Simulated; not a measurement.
## CF4: single-point calculation

System: CF4 (molecule in a box, 5 atoms in the cell).
Method: DFT PBE+D3(BJ), scalar-relativistic, plane waves, PAW, no spin polarisation.

The structure derives from an entry of the Crystallography Open Database. It belongs to a series of runs on one base structure; here: the molecular layer at its places in the relaxed adsorbed structure. Figures and captions count atoms from 1; the log counts them from 0 in places.

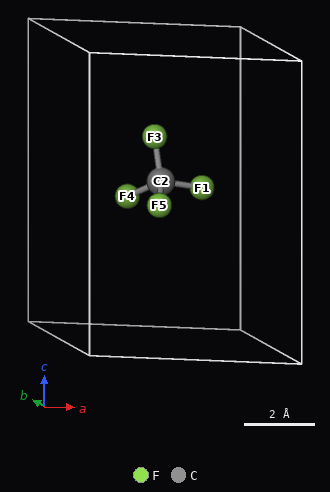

**Figure 1.** The structure as given in the input (ball-and-stick view of the cell of the calculation, with the vacuum cut short, seen slightly off an axis; atoms are numbered from 1 in the order of the input).

Key numbers:

- outcome: converged
- electrons treated: 32
- free energy: −3482.7584 eV
- Fermi energy: −5.229 eV
- gap on the k-point mesh: 9.21 eV
- largest force (length of the vector): 0.034 eV/Å
- hardware: 4 threads of Arm Neoverse V2, 24 GiB of memory available, shared host
- wall time: 2.6 s (CPU time 9.6 s)
- peak memory: 0.88 GiB

The input:
```yaml
crystal:
  lattice:
    - [6.3144062729, 0.0, 0.0]
    - [-3.1572031364, 5.4684362421, 0.0]
    - [0.0, 0.0, 23.3758666258]
  atoms:
    - { symbol: F, position: [0.8054201687, 0.953769658, 0.6236725849] }
    - { symbol: C, position: [0.5686036451, 0.8048505867, 0.6351844524] }
    - { symbol: F, position: [0.5346741153, 0.7893061606, 0.6918402439] }
    - { symbol: F, position: [0.4365938038, 0.8938082383, 0.6113889931] }
    - { symbol: F, position: [0.4975159518, 0.5824759995, 0.6140066517] }
basis:
  ecutwfc: 420
kpoints:
  mp_grid: { grid: [3, 3, 1] }
hamiltonian:
  xc: pbe
  dispersion: d3bj
scf:
  occupations: { method: gaussian, width: 0.05 }
output:
  forces: true
  eigenvalues: true
  write_density: true
  volumetric_format: npy
efield:
  axis: 3
  dipole_correction: true
  ramp_width: 0.04
```

Launched with:
```bash
dft run input.yaml --threads 4 --pin off --max-ram 10240MiB --backend cpu --events-out ev --progress --plain --runs-dir out
```

What the program printed:
```
Engine: dft, aarch64-unknown-linux-gnu
Pseudopotentials: kind: paw
Pseudopotential: F, paw, valence charge 7, recommended cutoff 420 eV (normal), F.paw
Pseudopotential: C, paw, valence charge 4, recommended cutoff 420 eV (normal), C.paw
Functional definition: PBE
  parameter kappa = 0.804
  parameter beta = 0.06672455060314922
  exchange = pbe_x(kappa = kappa, mu = beta*pi^2/3)
  correlation = pbe_c(beta = beta)
Crystal: 5 atoms, lattice volume = 807.167 Å³
Basis set: ecut = 420 eV, 15811 PW (Γ), exchange–correlation on 90×90×320 points (8 copies of the dense FFT grid, shifted against one another)
Bands: 21, of which v1, the nominal top of the filled ones, is band 16 counted from 1 (15 counted from 0)
Symmetry: 1 space group operations
Space group: P1 (ITA 1), of the structure as read, at distance tolerance 9.3e-5 Å
k-points: 5 of 9 (time reversal used)
Non-local potential: F, projectors of the file, l = 0: 2, l = 1: 2, l = 2: 1
Non-local potential: C, projectors of the file, l = 0: 2, l = 1: 2, l = 2: 1
PAW form: soft (Blöchl's): semilocal exchange-correlation on the pseudo side does not see the compensation charge
PAW one-centre angular grid: F, 110 points (default); XC on 64 Gauss nodes
PAW one-centre angular grid: C, 110 points (default); XC on 64 Gauss nodes
Initial density: superposition of atomic densities (neutral atoms: chi_scale 0, normalization atom), corrected by the library's trained network
Initial wavefunctions: pseudopotential atomic-orbital guess
Functional: x = pbe(κ = 0.804, μ = 0.2195149727645171), c = pbe(β = 0.06672455060314922)
SCF iter   1: F=—  HF=-3482.756923 eV  |F-HF|=—  |Δ(HF+E_count)|=         —  Δρ=1.09e-3  dr2=4.88e-3  ethr=1.77e-3  p=-0.001 e·Å  D=-3.04e-4 V/Å  ΔV_dip=0.01 eV  dr2_dipole=8.27e-7  V_vac-E_F(+/−)=5.86/5.85 eV  ⟨swp⟩=8.6  Hψ=654  notcnv=0
efield: sawtooth ramp at fractional position 0.1316 (placed from the atoms, in the widest stretch of the axis that holds none; the zero of the levels goes with the place), width 0.0400; the density the first Hamiltonian is built on has a dipole p = -0.001 e·Å; the dipole correction subtracts the counter field D = -3.04e-4 V/Å, which shifts the + side's vacuum level by +0.01 eV against the − side's; the planar-averaged density in the ramp window peaks in size at 1.3e-6 e/Å³
preconditioner: auto → Resta (q_TF=auto, 1.593 Å⁻¹)  ε∞=1.2  [insulator: Δε(μ)=9.322 eV  Ē_g=13.600 eV  σ=0.050 eV  W_gap=1.00  n_scr=64 (ndim 8)  ℏωp=6.4 eV  f_vac=0.885  D(μ)=0.00/eV (n_scr^D=0)  ε∞_Penn≈1.2  vacuum switching on, ρ_ref=1.3e-2 e/Å³]
SCF iter   2: F=—  HF=-3482.757210 eV  |F-HF|=—  |Δ(HF+E_count)|=   2.87e-4  Δρ=5.31e-4  dr2=7.06e-4  ethr=1.53e-5  p=-0.002 e·Å  D=-5.51e-4 V/Å  ΔV_dip=0.01 eV  dr2_dipole=3.33e-9  V_vac-E_F(+/−)=5.82/5.80 eV  ⟨swp⟩=2.6  Hψ=244  notcnv=0  defer=5
SCF iter   3: F=—  HF=-3482.757786 eV  |F-HF|=—  |Δ(HF+E_count)|=   5.76e-4  Δρ=2.12e-4  dr2=1.43e-4  ethr=2.21e-6  p=-0.002 e·Å  D=-5.52e-4 V/Å  ΔV_dip=0.01 eV  dr2_dipole=1.21e-9  V_vac-E_F(+/−)=5.82/5.81 eV  ⟨swp⟩=2.6  Hψ=183  notcnv=0  defer=5
SCF iter   4: F=—  HF=-3482.758310 eV  |F-HF|=—  |Δ(HF+E_count)|=   5.25e-4  Δρ=4.45e-5  dr2=1.18e-5  ethr=4.45e-7  p=-0.002 e·Å  D=-5.39e-4 V/Å  ΔV_dip=0.01 eV  dr2_dipole=5.82e-11  V_vac-E_F(+/−)=5.83/5.82 eV  ⟨swp⟩=2.8  Hψ=204  notcnv=0  defer=5
SCF iter   5: F=—  HF=-3482.758349 eV  |F-HF|=—  |Δ(HF+E_count)|=   3.87e-5  Δρ=1.38e-5  dr2=7.95e-7  ethr=3.70e-8  p=-0.002 e·Å  D=-5.40e-4 V/Å  ΔV_dip=0.01 eV  dr2_dipole=2.60e-13  V_vac-E_F(+/−)=5.83/5.82 eV  ⟨swp⟩=2.2  Hψ=191  notcnv=0  defer=5
SCF iter   6: F=-3482.758355 eV  HF=-3482.758355 eV  |F-HF|=3.40e-8  |Δ(HF+E_count)|=   5.34e-6  Δρ=3.07e-6  dr2=5.21e-8  ethr=3.13e-10  p=-0.002 e·Å  D=-5.44e-4 V/Å  ΔV_dip=0.01 eV  dr2_dipole=3.54e-11  V_vac-E_F(+/−)=5.83/5.82 eV  ⟨swp⟩=16.2  Hψ=674  notcnv=0
SCF 1 converged in 6 iterations: F = -3482.758355 eV  dr2 = 5.21e-8
  greatest PAW one-centre occupation: 0.934 electrons in one spin orbital (limit 2), on the F atom at site 0 (counted from 0), in its partial waves of l = 0
SCF converged after 6 iterations
Free energy (F): -3482.758355 eV
Harris-Foulkes:  -3482.758355 eV  (|F-HF|=3.40e-8)
Internal energy: -3482.758355 eV  (E = F + TS)
E sigma→0 (E₀):  -3482.758355 eV
Fermi energy:    -5.229095 eV
Dipole field:    D = -0.000540 V/Å  (p = -0.002407 e·Å, saw-weighted, corrected)
Work function:   Φ+ = 5.8310 eV   Φ− = 5.8184 eV
Levels:          The Fermi level and band energies are counted from a zero that moves with the ramp; work functions are not
--- Per-component energies (eV) ---
  E_band       = -553.979861
  E_kinetic    = 910.574339
  E_local      = -12879.139981  (includes V_loc(G=0)·N_el)
  E_nonlocal   = 318.329764
  E_hartree    = 5914.649359
  E_xc         = -362.754280
  E_vxc        = -462.916290  (∫ρ·V_xc dr)
  E_paw        = -900.629827  (= ΣΔE_a)
  E_vpaw       = -270.135263  (= ΣTr[D̂ρ^β])
  E_aug_tail   = 0.008170  (compensation charges beyond the density's cutoff)
  E_efield     = 0.000001  (sawtooth field / dipole correction)
  E_vefield    = -0.006615  (∫n·V_field dr)
  E_ewald      = 3516.263152
  E_disp       = -0.059050  (pairwise vdW)
  E_smearing   = -0.000000  (= −TS)
  E_closure    = -0.000000  (closes the sum)
  Σ components = -3482.758355   (vs F -3482.758355, Δ=0.00e0)
--- Forces (eV/Å), atoms counted from 1 ---
  atom   1  F     -0.00768221    -0.01094255    -0.00649924
  atom   2  C     -0.01873997    -0.00729520     0.02710148
  atom   3  F      0.00499390     0.00183457    -0.02150129
  atom   4  F      0.02861892    -0.01601346     0.00132530
  atom   5  F     -0.00721932     0.03242945    -0.00043917
  max |Σ_I F_I| component: 2.87e-5 eV/Å
--- Band table (eV; the first three rows and the last of 5) ---
  k-point 0: bands = ["-34.0666", "-31.1744", "-31.1689", "-31.1615", "-17.7162", "-15.2827", "-15.2793", "-15.2775", "-11.5840", "-11.5798", "-11.0652", "-11.0479", "-11.0475", "-9.8391", "-9.8348", "-9.8337", "-0.6245", "0.4132", "0.6366", "1.2479", "1.3130"]
  k-point 1: bands = ["-34.0663", "-31.1748", "-31.1694", "-31.1614", "-17.7084", "-15.2864", "-15.2760", "-15.2736", "-11.5845", "-11.5762", "-11.0768", "-11.0607", "-11.0544", "-9.8453", "-9.8416", "-9.8351", "-0.0021", "0.9475", "1.1967", "1.6444", "1.7956"]
  k-point 2: bands = ["-34.0664", "-31.1751", "-31.1690", "-31.1615", "-17.7086", "-15.2873", "-15.2752", "-15.2742", "-11.5832", "-11.5758", "-11.0758", "-11.0608", "-11.0550", "-9.8455", "-9.8413", "-9.8345", "-0.0032", "0.9483", "1.1966", "1.6398", "1.7936"]
  k-point 4: bands = ["-34.0663", "-31.1745", "-31.1697", "-31.1613", "-17.7084", "-15.2869", "-15.2763", "-15.2739", "-11.5819", "-11.5760", "-11.0765", "-11.0607", "-11.0543", "-9.8451", "-9.8404", "-9.8375", "-0.0025", "0.9469", "1.1968", "1.6472", "1.7958"]
```

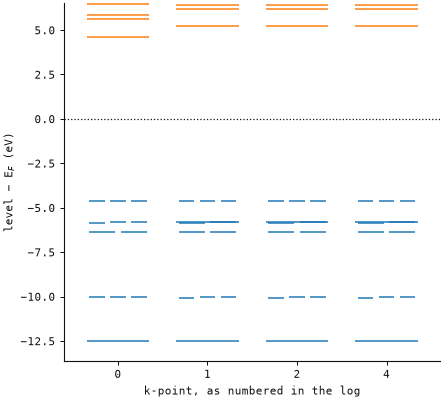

**Figure 2.** Kohn–Sham levels near the Fermi level (dotted) at the few k-points that the log prints; levels within 0.02 eV of each other stand side by side. Among these points the highest filled and lowest empty levels are 9.21 eV apart, which is the gap on the mesh.
